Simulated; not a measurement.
# Neighbours in ThP, shell by shell

ThP, cubic, space group Fm3̄m (No. 225), a = 5.801 Å. Cell and atoms were relaxed with PBEsol.

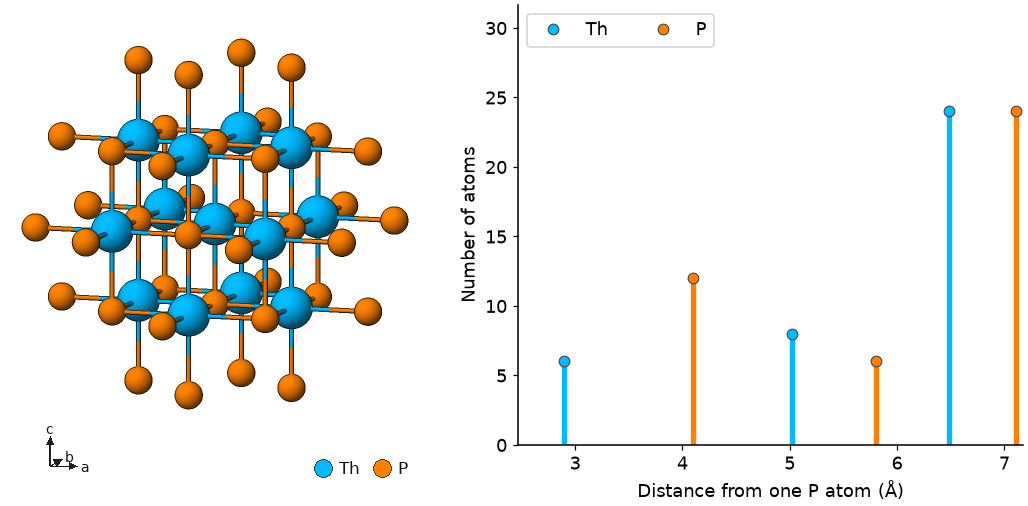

Counting outward from one P, the atoms come in shells: 6 Th at 2.90 Å, 12 P at 4.10 Å, 8 Th at 5.02 Å and 6 P at 5.80 Å. A pair distribution function has its peaks at these distances, each broadened by the atoms' motion. The nearest other P atoms lie 4.10 Å away, 1.41 times as far as the first shell.

| distance (Å) | element | atoms |
| --- | --- | --- |
| 2.901 | Th | 6 |
| 4.102 | P | 12 |
| 5.024 | Th | 8 |
| 5.801 | P | 6 |
| 6.486 | Th | 24 |
| 7.105 | P | 24 |

Measured cost: 6.6 s on 2 threads of AMD EPYC 7R43 (Zen 3), shared host (cell relaxation, PBEsol, ThP, 2 atoms, k-mesh 10×10×10, cutoff 420 eV).
